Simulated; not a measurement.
## Collinear magnetic orders of MnS

Wanted: the moments of MnS and the energy of each order that was tried.

Main program and level: unnamed code; PBE with U = 4 eV on Mn d; plane-wave spin-polarised DFT, collinear, default PAW files, self-consistent single point.

The database entry behind the starting cell differs from later determinations by our own check (an axis about 0.2 % short against later determinations), so it need not match the best structure at ambient conditions.

### 1. The starting structure

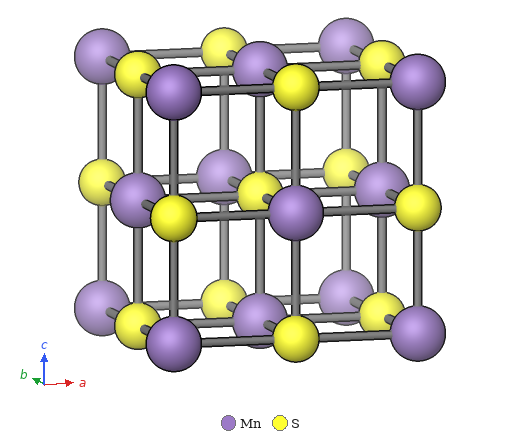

The starting structure, seen slightly off an axis (manganese light purple, sulfur yellow). This picture shows the conventional cell, with its axes. Some periodic images of atoms are drawn too.

### 2. Run 1 (ferro +)

The first start has every moment pointing the same way.

Contents of input.yaml:

```yaml
crystal:
  lattice:
    - [0.0, 2.6045, 2.6045]
    - [2.6045, 0.0, 2.6045]
    - [2.6045, 2.6045, 0.0]
  atoms:
    - { symbol: Mn, position: [0.0, 0.0, 0.0], spin: 4.5 }
    - { symbol: S, position: [0.5, 0.5, 0.5] }
magnetization:
  spin_polarized: true
kpoints:
  mp_grid: { grid: [10, 10, 10] }
hamiltonian:
  xc: pbe
  hubbard: { sites: [{ species: Mn, l: d, u_eff: 4.0 }] }
scf:
  occupations: { method: fermi_dirac, width: 0.1 }
checkpoint:
  write: ground.run
  compress: false
  write_wavefunctions: false
  write_every: 100000
```

Run with:

```
dft run input.yaml --threads 2 --pin off --max-ram 5120MiB --backend cpu --events-out ev --progress --plain --runs-dir out
```

Numbers of over 12 decimals in the logs are rounded to 6 here.

The log of the run:

```text
Mn: projections on atomic orbitals take those of the free atom [Ne] 3s2 3p6 3d5 4s2, of charge +0.00 (hamiltonian.pseudopotentials.projection_atoms); the dataset's partial waves leave at most 9.0e-7 of an orbital's norm unspanned inside its sphere
S: projections on atomic orbitals take those of the free atom [Ne] 3s2 3p4, of charge +0.00 (hamiltonian.pseudopotentials.projection_atoms); the dataset's partial waves leave at most 1.6e-7 of an orbital's norm unspanned inside its sphere
Engine: dft, aarch64-unknown-linux-gnu
Pseudopotentials: kind: paw
Pseudopotential: Mn, paw, valence charge 15, recommended cutoff 420 eV (normal), Mn.paw
Pseudopotential: S, paw, valence charge 6, recommended cutoff 420 eV (normal), S.paw
Functional definition: PBE
  parameter kappa = 0.804
  parameter beta = 0.066725
  exchange = pbe_x(kappa = kappa, mu = beta*pi^2/3)
  correlation = pbe_c(beta = beta)
Crystal: 2 atoms, lattice volume = 35.335 Å³
Basis set: ecut = 420 eV, 701 PW (Γ)
Bands: 17, of which v1, the nominal top of the filled ones, is band 11 counted from 1 (10 counted from 0)
Symmetry: 48 space group operations
Space group: Fm-3m (ITA 225), of the structure as read, at distance tolerance 3.3e-5 Å
Magnetic group: BNS 225.116 (UNI 1618), of the structure as read, at distance tolerance 3.3e-5 Å
k-points: 47 of 1000
Non-local potential: Mn, projectors of the file, l = 0: 3, l = 1: 2, l = 2: 3, l = 3: 1
Non-local potential: S, projectors of the file, l = 0: 2, l = 1: 2, l = 2: 2
PAW form: soft (Blöchl's): semilocal exchange-correlation on the pseudo side does not see the compensation charge
PAW one-centre angular grid: Mn, 590 points (default); XC on 64 Gauss nodes
PAW one-centre angular grid: S, 110 points (default); XC on 64 Gauss nodes
Initial density: superposition of atomic densities (chi_scale 0.1, normalization cell, long waves kept (reshape's long-wave potential 0.00 eV rms))
Starting moments: Σ|m| = 4.5 μB on 1 of 2 sites
Initial wavefunctions: pseudopotential atomic-orbital guess
Functional: x = pbe(κ = 0.804, μ = 0.219515), c = pbe(β = 0.066725)
SCF iter   1: F=—  HF=-4801.043270 eV  |F-HF|=—  |Δ(HF+E_count)|=         —  Δρ=6.26e-2 (↑6.26e-2 ↓2.71e-2)  dr2=1.74e0  dr2_m=2.29e-1  M=4.973 μB ∫|m|=4.973 μB  β_m=1.00  ethr=3.10e-3  ⟨swp⟩=4.4  Hψ=7434  notcnv=0
preconditioner: auto → Kerker (q_TF=auto, 2.502 Å⁻¹)  [metal: Δε(μ)=0.155 eV  Ē_g=10.683 eV  σ=0.100 eV  W_gap=0.33  n_scr=14 (ndim 8)  ℏωp=22.5 eV  f_vac=0.000  D(μ)=0.21/eV (n_scr^D=0)]
spin=Collinear: Kerker preconditioning applied to the charge; magnetization (m = ρ↑ − ρ↓) channel mixes plain (no charge-response kernel on spin).
SCF iter   2: F=—  HF=-4800.939568 eV  |F-HF|=—  |Δ(HF+E_count)|=   1.04e-1  Δρ=2.44e-2 (↑2.44e-2 ↓1.39e-2)  dr2=4.06e-1  dr2_m=1.65e-2  M=4.998 μB ∫|m|=4.998 μB  β_m=1.00  ethr=3.10e-3  ⟨swp⟩=2.4  Hψ=3405  notcnv=0  defer=8
preconditioner: auto → none  [insulator: Δε(μ)=0.591 eV  Ē_g=10.829 eV  σ=0.100 eV  W_gap=0.86  n_scr=14 (ndim 8)  ℏωp=22.5 eV  f_vac=0.000  D(μ)=0.02/eV (n_scr^D=0)  ε∞_Penn≈5.3]
SCF iter   3: F=—  HF=-4800.970158 eV  |F-HF|=—  |Δ(HF+E_count)|=   3.06e-2  Δρ=7.02e-3 (↑7.02e-3 ↓5.65e-3)  dr2=3.84e-2  dr2_m=1.99e-3  M=4.999 μB ∫|m|=4.999 μB  β_m=1.00  ethr=1.93e-3  ⟨swp⟩=2.6  Hψ=2708  notcnv=0  defer=8
SCF iter   4: F=—  HF=-4801.034373 eV  |F-HF|=—  |Δ(HF+E_count)|=   6.42e-2  Δρ=3.97e-3 (↑3.97e-3 ↓2.23e-3)  dr2=4.47e-3  dr2_m=5.62e-4  M=4.999 μB ∫|m|=4.999 μB  β_m=1.00  ethr=1.83e-4  ⟨swp⟩=2.2  Hψ=2987  notcnv=0  defer=8
SCF iter   5: F=—  HF=-4801.068078 eV  |F-HF|=—  |Δ(HF+E_count)|=   3.37e-2  Δρ=6.71e-4 (↑6.01e-4 ↓6.71e-4)  dr2=7.59e-5  dr2_m=1.03e-4  M=5.000 μB ∫|m|=5.000 μB  β_m=0.30  ethr=2.13e-5  ⟨swp⟩=2.0  Hψ=3113  notcnv=0  defer=8
Mixer restart at iter 5: flushing history
spin-set hold released at iteration 5 (site moments contracting): the magnetisation degrees of freedom join the quasi-Newton model from the next iteration; the mixer history was flushed
SCF iter   6: F=—  HF=-4801.080883 eV  |F-HF|=—  |Δ(HF+E_count)|=   1.28e-2  Δρ=5.48e-4 (↑3.36e-4 ↓5.48e-4)  dr2=7.29e-5  dr2_m=4.47e-5  M=5.000 μB ∫|m|=5.000 μB  β_m=0.65  ethr=3.61e-7  ⟨swp⟩=2.1  Hψ=2443  notcnv=0  defer=7
SCF iter   7: F=—  HF=-4801.093421 eV  |F-HF|=—  |Δ(HF+E_count)|=   1.25e-2  Δρ=4.73e-4 (↑4.73e-4 ↓2.10e-4)  dr2=1.39e-4  dr2_m=7.00e-6  M=5.000 μB ∫|m|=5.000 μB  β_m=0.50  ethr=3.47e-7  ⟨swp⟩=2.0  Hψ=2584  notcnv=0  defer=7
SCF iter   8: F=—  HF=-4801.093373 eV  |F-HF|=—  |Δ(HF+E_count)|=   4.77e-5  Δρ=8.16e-5 (↑8.16e-5 ↓6.25e-5)  dr2=1.85e-6  dr2_m=1.02e-6  M=5.000 μB ∫|m|=5.000 μB  β_m=0.49  ethr=3.47e-7  ⟨swp⟩=2.0  Hψ=2500  notcnv=0  defer=7
SCF iter   9: F=—  HF=-4801.093373 eV  |F-HF|=—  |Δ(HF+E_count)|=   1.73e-7  Δρ=3.56e-5 (↑3.56e-5 ↓2.92e-5)  dr2=8.43e-8  dr2_m=3.00e-7  M=5.000 μB ∫|m|=5.000 μB  β_m=0.75  ethr=4.76e-10  ⟨swp⟩=1.4  Hψ=4458  notcnv=0
SCF iter  10: F=-4801.093374 eV  HF=-4801.093374 eV  |F-HF|=1.16e-9  |Δ(HF+E_count)|=   3.45e-7  Δρ=5.26e-6 (↑2.18e-6 ↓5.26e-6)  dr2=6.64e-9  dr2_m=4.30e-9  M=5.000 μB ∫|m|=5.000 μB  ethr=4.01e-10  ⟨swp⟩=3.0  Hψ=3215  notcnv=0
SCF 1 converged in 10 iterations: F = -4801.093374 eV  dr2 = 6.64e-9
  greatest PAW one-centre occupation: 1.003 electrons in one spin orbital (limit 2), on the Mn atom at site 0 (counted from 0), in its partial waves of l = 1
SCF converged after 10 iterations
Magnetization: 4.9997 μB (12.9999 up, 8.0001 down)
Absolute magnetization: 4.9997 μB (∫|ρ↑−ρ↓|, with the PAW one-centre terms)
Spin contamination: 0.0113 ħ² per cell (⟨S²⟩ above its minimum at these occupations)
Per-site moments (μB) at R_I (Å): [(4.501096, 1.074356), (0.114641, 1.074356)]
Free energy (F): -4801.093374 eV
Harris-Foulkes:  -4801.093374 eV  (|F-HF|=1.16e-9)
Internal energy: -4801.093085 eV  (E = F + TS)
E sigma→0 (E₀):  -4801.093229 eV
Entropy (-TS):   -0.000289 eV (-0.145 meV/atom)
Fermi energy:    10.704036 eV
--- Per-component energies (eV) ---
  E_band       = -309.976378
  E_kinetic    = 405.342005
  E_local      = -2451.629993  (includes V_loc(G=0)·N_el)
  E_nonlocal   = 281.861064
  E_hartree    = 1003.708526
  E_xc         = -208.287417
  E_vxc        = -229.553469  (∫ρ·V_xc dr)
  E_hubbard    = 0.552352  (on-site DFT+U / exact-exchange correction)
  E_vhub       = -9.401417  (the Hubbard potential's part of the band-sum identity)
  E_paw        = -1907.525438  (= ΣΔE_a)
  E_vpaw       = -314.012034  (= ΣTr[D̂ρ^β])
  E_aug_tail   = -0.000008  (compensation charges beyond the density's cutoff)
  E_ewald      = -1925.114175
  E_smearing   = -0.000289  (= −TS)
  E_closure    = 0.000000  (closes the sum)
  Σ components = -4801.093374   (vs F -4801.093374, Δ=0.00e0)
Occupation matrices written to <dir>
```

Wall time 2.4 s (2 threads of Arm Neoverse V2, shared host); peak memory 0.32 GiB; 4 s of CPU time.

Site moment by atom:

```csv
atom,site moment (μB)
Mn1,4.50
S2,0.11
```

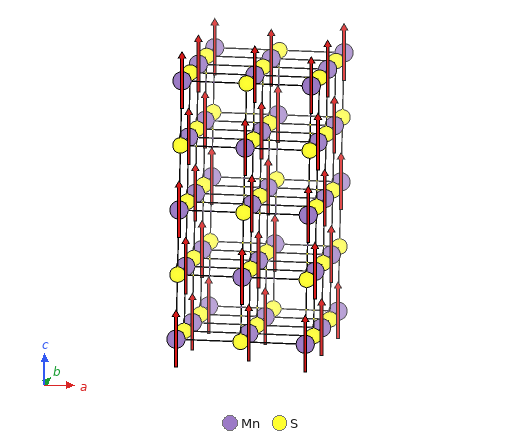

Site moment as arrows, the longest 4.50 μB. Up and down stand for the sign. Arrows give size and sign along the axis of quantisation, drawn up and down the page. 1×2×2 conventional cells are drawn. Some periodic images of atoms are drawn too.

The run ends ferromagnetic, with moments up to 4.50 μB.

### 3. Start 2: antiferro q=(0,1/2,1/2) +−

Wavevectors q are in fractions of the reciprocal vectors of the first cell as typed.

Now an order with opposed moments, at the same cutoff and smearing.

To compare like with like, the orbital state of the lowest run so far is carried over.

The cell is doubled to 4 atoms to hold this order.

Contents of input.yaml:

```yaml
crystal:
  lattice:
    - [0.0, 2.6045, 2.6045]
    - [5.209, 0.0, 5.209]
    - [5.209, 2.6045, 2.6045]
  atoms:
    - { symbol: Mn, position: [0.0, 0.0, 0.0], spin: 4.5 }
    - { symbol: Mn, position: [0.0, 0.5, 0.0], spin: -4.5 }
    - { symbol: S, position: [0.5, 0.0, 0.5] }
    - { symbol: S, position: [0.5, 0.5, 0.5] }
magnetization:
  spin_polarized: true
kpoints:
  mp_grid: { grid: [10, 5, 10] }
hamiltonian:
  xc: pbe
  hubbard:
    occupation_matrices:
      a0_more:
        matrix:
          - [0.9917, 0.0, 0.0, 0.0, 0.0]
          - [0.0, 0.9979, 0.0, 0.0, 0.0]
          - [0.0, 0.0, 0.9979, 0.0, 0.0]
          - [0.0, 0.0, 0.0, 0.9917, 0.0]
          - [0.0, 0.0, 0.0, 0.0, 0.9979]
      a0_less:
        matrix:
          - [0.1022, 0.0, 0.0, 0.0, 0.0]
          - [0.0, 0.0239, 0.0, 0.0, 0.0]
          - [0.0, 0.0, 0.0239, 0.0, 0.0]
          - [0.0, 0.0, 0.0, 0.1022, 0.0]
          - [0.0, 0.0, 0.0, 0.0, 0.0239]
    sites:
      - { site: 0, l: d, u_eff: 4.0, starting_ns: [{ spin: up, occupation_matrix: a0_more }, { spin: down, occupation_matrix: a0_less }] }
      - { site: 1, l: d, u_eff: 4.0, starting_ns: [{ spin: up, occupation_matrix: a0_less }, { spin: down, occupation_matrix: a0_more }] }
scf:
  occupations: { method: fermi_dirac, width: 0.1 }
  lower_state_search: "off"
checkpoint:
  write: ground.run
  compress: false
  write_wavefunctions: false
  write_every: 100000
```

The log of the run:

```text
[...]
Crystal: 4 atoms, lattice volume = 70.670 Å³
Basis set: ecut = 420 eV, 1393 PW (Γ)
Bands: 31, of which v1, the nominal top of the filled ones, is band 21 counted from 1 (20 counted from 0)
Symmetry: 16 space group operations
[...]
k-points: 63 of 500
[...]
Starting moments: Σ|m| = 9 μB on 2 of 4 sites
Starting magnetic order: antiferromagnet; a translation exchanges its spin sublattices: spin-degenerate at every k-point
[...]
SCF iter   1: F=—  HF=-9602.263908 eV  |F-HF|=—  |Δ(HF+E_count)|=         —  Δρ=4.82e-2 (↑4.82e-2 ↓4.82e-2)  dr2=3.75e0  dr2_m=3.97e-1  M=0.000 μB ∫|m|=9.471 μB  β_m=1.00  ethr=3.10e-3  ⟨swp⟩=4.1  Hψ=7265  notcnv=0
[...]
spin=Collinear: Resta preconditioning applied to the charge; magnetization (m = ρ↑ − ρ↓) channel mixes plain (no charge-response kernel on spin).
SCF iter   2: F=—  HF=-9601.919908 eV  |F-HF|=—  |Δ(HF+E_count)|=   3.44e-1  Δρ=1.81e-2 (↑1.81e-2 ↓1.81e-2)  dr2=6.23e-1  dr2_m=4.01e-2  M=0.000 μB ∫|m|=9.621 μB  β_m=1.00  ethr=3.10e-3  ⟨swp⟩=2.5  Hψ=4206  notcnv=0  defer=55
[...]
SCF iter  12: F=-9602.229561 eV  HF=-9602.229561 eV  |F-HF|=1.02e-8  |Δ(HF+E_count)|=   1.86e-7  Δρ=2.68e-6 (↑2.68e-6 ↓2.68e-6)  dr2=1.50e-8  dr2_m=2.66e-10  M=0.000 μB ∫|m|=9.708 μB  ethr=2.38e-10  ⟨swp⟩=2.9  Hψ=3824  notcnv=0
SCF 1 converged in 12 iterations: F = -9602.229561 eV  dr2 = 1.50e-8
[...]
SCF converged after 12 iterations
Magnetization: 0.0000 μB (21.0000 up, 21.0000 down)
Absolute magnetization: 9.7085 μB (∫|ρ↑−ρ↓|, with the PAW one-centre terms)
[...]
Per-site moments (μB) at R_I (Å): [(4.477953, 1.074356), (-4.477953, 1.074356), (-0.036341, 1.074356), (0.036341, 1.074356)]
Free energy (F): -9602.229561 eV
[...]
Internal energy: -9602.229307 eV  (E = F + TS)
E sigma→0 (E₀):  -9602.229434 eV
Entropy (-TS):   -0.000254 eV (-0.063 meV/atom)
Fermi energy:    10.711916 eV
[...]
--- Specified on-site occupations, and those of the state reported ---
  electrons in the specified blocks: 10.5064 specified, 10.5179 found
  site 1 (l=d) ↑: largest change of an orbital's occupation 0.0033; electrons 0.2761 specified, 0.2853 found; spectral distance 0.0048
  site 0 (l=d) ↓: largest change of an orbital's occupation 0.0033; electrons 0.2761 specified, 0.2853 found; spectral distance 0.0048
[...]
Occupation matrices written to <dir>
```

Run time: 4.9 s. Hardware: 2 threads; peak memory 0.51 GiB.

Site moment by atom:

```csv
atom,site moment (μB)
Mn1,4.48
Mn2,-4.48
S3,-0.04
S4,0.04
```

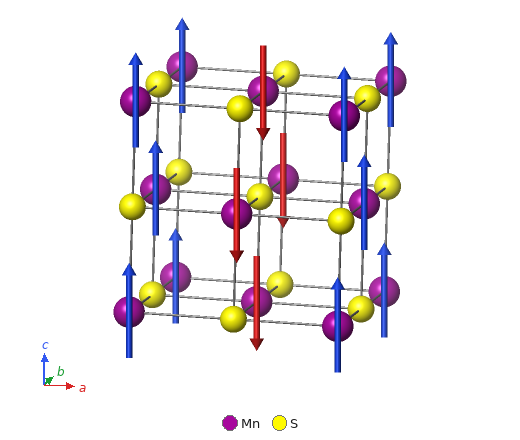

Site moment as arrows, the longest 4.48 μB. Up and down stand for the sign. Arrows give size and sign along the axis of quantisation, drawn up and down the page. The two directions have two colours. Some periodic images of atoms are drawn too.

The run ends antiferromagnetic, with moments up to 4.48 μB, 10.7 meV an atom below the first run in free energy.

### 4. Order 3, typed as antiferro q=(0,0,1/2) +−

A self-consistent run from these starting moments shows which magnetic state they lead to.

The shells start from the occupation matrices of the lowest run so far, in the hope that the orders share one orbital state.

This order needs a doubled cell of 4 atoms.

This run holds the same structure in another cell (b 7.367 → 3.683 Å, c 6.380 → 7.367 Å, α 30.0 → 60.0°, β 54.7 → 60.0°).

Contents of input.yaml:

```yaml
crystal:
  lattice:
    - [0.0, 2.6045, 2.6045]
    - [2.6045, 0.0, 2.6045]
    - [5.209, 5.209, 0.0]
  atoms:
    - { symbol: Mn, position: [0.0, 0.0, 0.0], spin: 4.5 }
    - { symbol: Mn, position: [0.0, 0.0, 0.5], spin: -4.5 }
    - { symbol: S, position: [0.5, 0.5, 0.25] }
    - { symbol: S, position: [0.5, 0.5, 0.75] }
magnetization:
  spin_polarized: true
kpoints:
  mp_grid: { grid: [10, 10, 5] }
hamiltonian:
  xc: pbe
  hubbard:
    occupation_matrices:
      a0_more:
        matrix:
          - [0.9911, 0.0, 0.0, 0.0001, 0.0]
          - [0.0, 0.9968, 0.0, 0.0, 0.0]
          - [0.0, 0.0, 0.9978, 0.0, 0.0]
          - [0.0001, 0.0, 0.0, 0.9911, 0.0]
          - [0.0, 0.0, 0.0, 0.0, 0.9968]
      a0_less:
        matrix:
          - [0.1048, 0.0, 0.0, 0.0012, 0.0]
          - [0.0, 0.0263, 0.0, 0.0, 0.0]
          - [0.0, 0.0, 0.0245, 0.0, 0.0]
          - [0.0012, 0.0, 0.0, 0.1034, 0.0]
          - [0.0, 0.0, 0.0, 0.0, 0.0263]
    sites:
      - { site: 0, l: d, u_eff: 4.0, starting_ns: [{ spin: up, occupation_matrix: a0_more }, { spin: down, occupation_matrix: a0_less }] }
      - { site: 1, l: d, u_eff: 4.0, starting_ns: [{ spin: up, occupation_matrix: a0_less }, { spin: down, occupation_matrix: a0_more }] }
scf:
  occupations: { method: fermi_dirac, width: 0.1 }
  lower_state_search: "off"
checkpoint:
  write: ground.run
  compress: false
  write_wavefunctions: false
  write_every: 100000
```

The log of the run:

```text
[...]
Free energy (F): -9602.304866 eV
[...]
Internal energy: -9602.304866 eV  (E = F + TS)
E sigma→0 (E₀):  -9602.304866 eV
Entropy (-TS):   -0.000001 eV (-0.000 meV/atom)
Fermi energy:    10.651387 eV
[...]
--- Specified on-site occupations, and those of the state reported ---
  electrons in the specified blocks: 10.5178 specified, 10.5770 found
[...]
Occupation matrices written to <dir>
[key lines of the parts left out:]
SCF converged after 11 iterations
Magnetization: 0.0000 μB (21.0000 up, 21.0000 down)
```

Wall time 15 s (2 threads); peak memory 0.99 GiB.

Site moment by atom:

```csv
atom,site moment (μB)
Mn1,4.42
Mn2,-4.42
S3,0.00
S4,0.00
```

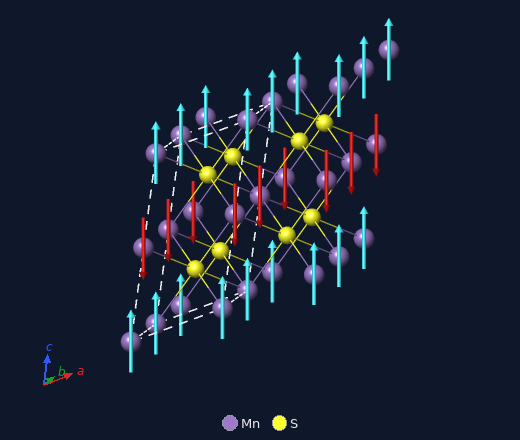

Site moment as arrows, the longest 4.42 μB. Up and down stand for the sign. Arrows give size and sign along the axis of quantisation, drawn up and down the page. The two directions have two colours. Bonds to atoms that aren't drawn are left out. 2×2×1 cells are drawn. Some periodic images of atoms are drawn too.

The run ends antiferromagnetic, with moments up to 4.42 μB, 29.5 meV an atom below the first run in free energy.

[end of part 1 of 2]

[Logs and program files are shortened in this print: banners, set-up blocks, solver, clock and traceback lines can be left out without a mark of their own.]

[Logs are printed without paths, hosts, clocks, repeated set-up lines and the standing remarks that a program may print on its own settings, such as how far it seeks lower states.]

[Hosts, paths, dates, database ids (printed as entryN), source tags and the programs' standing remarks are cut or masked in the printed files.]

[Where a cell is said to come from a database of computed structures, the database is the Materials Project.]
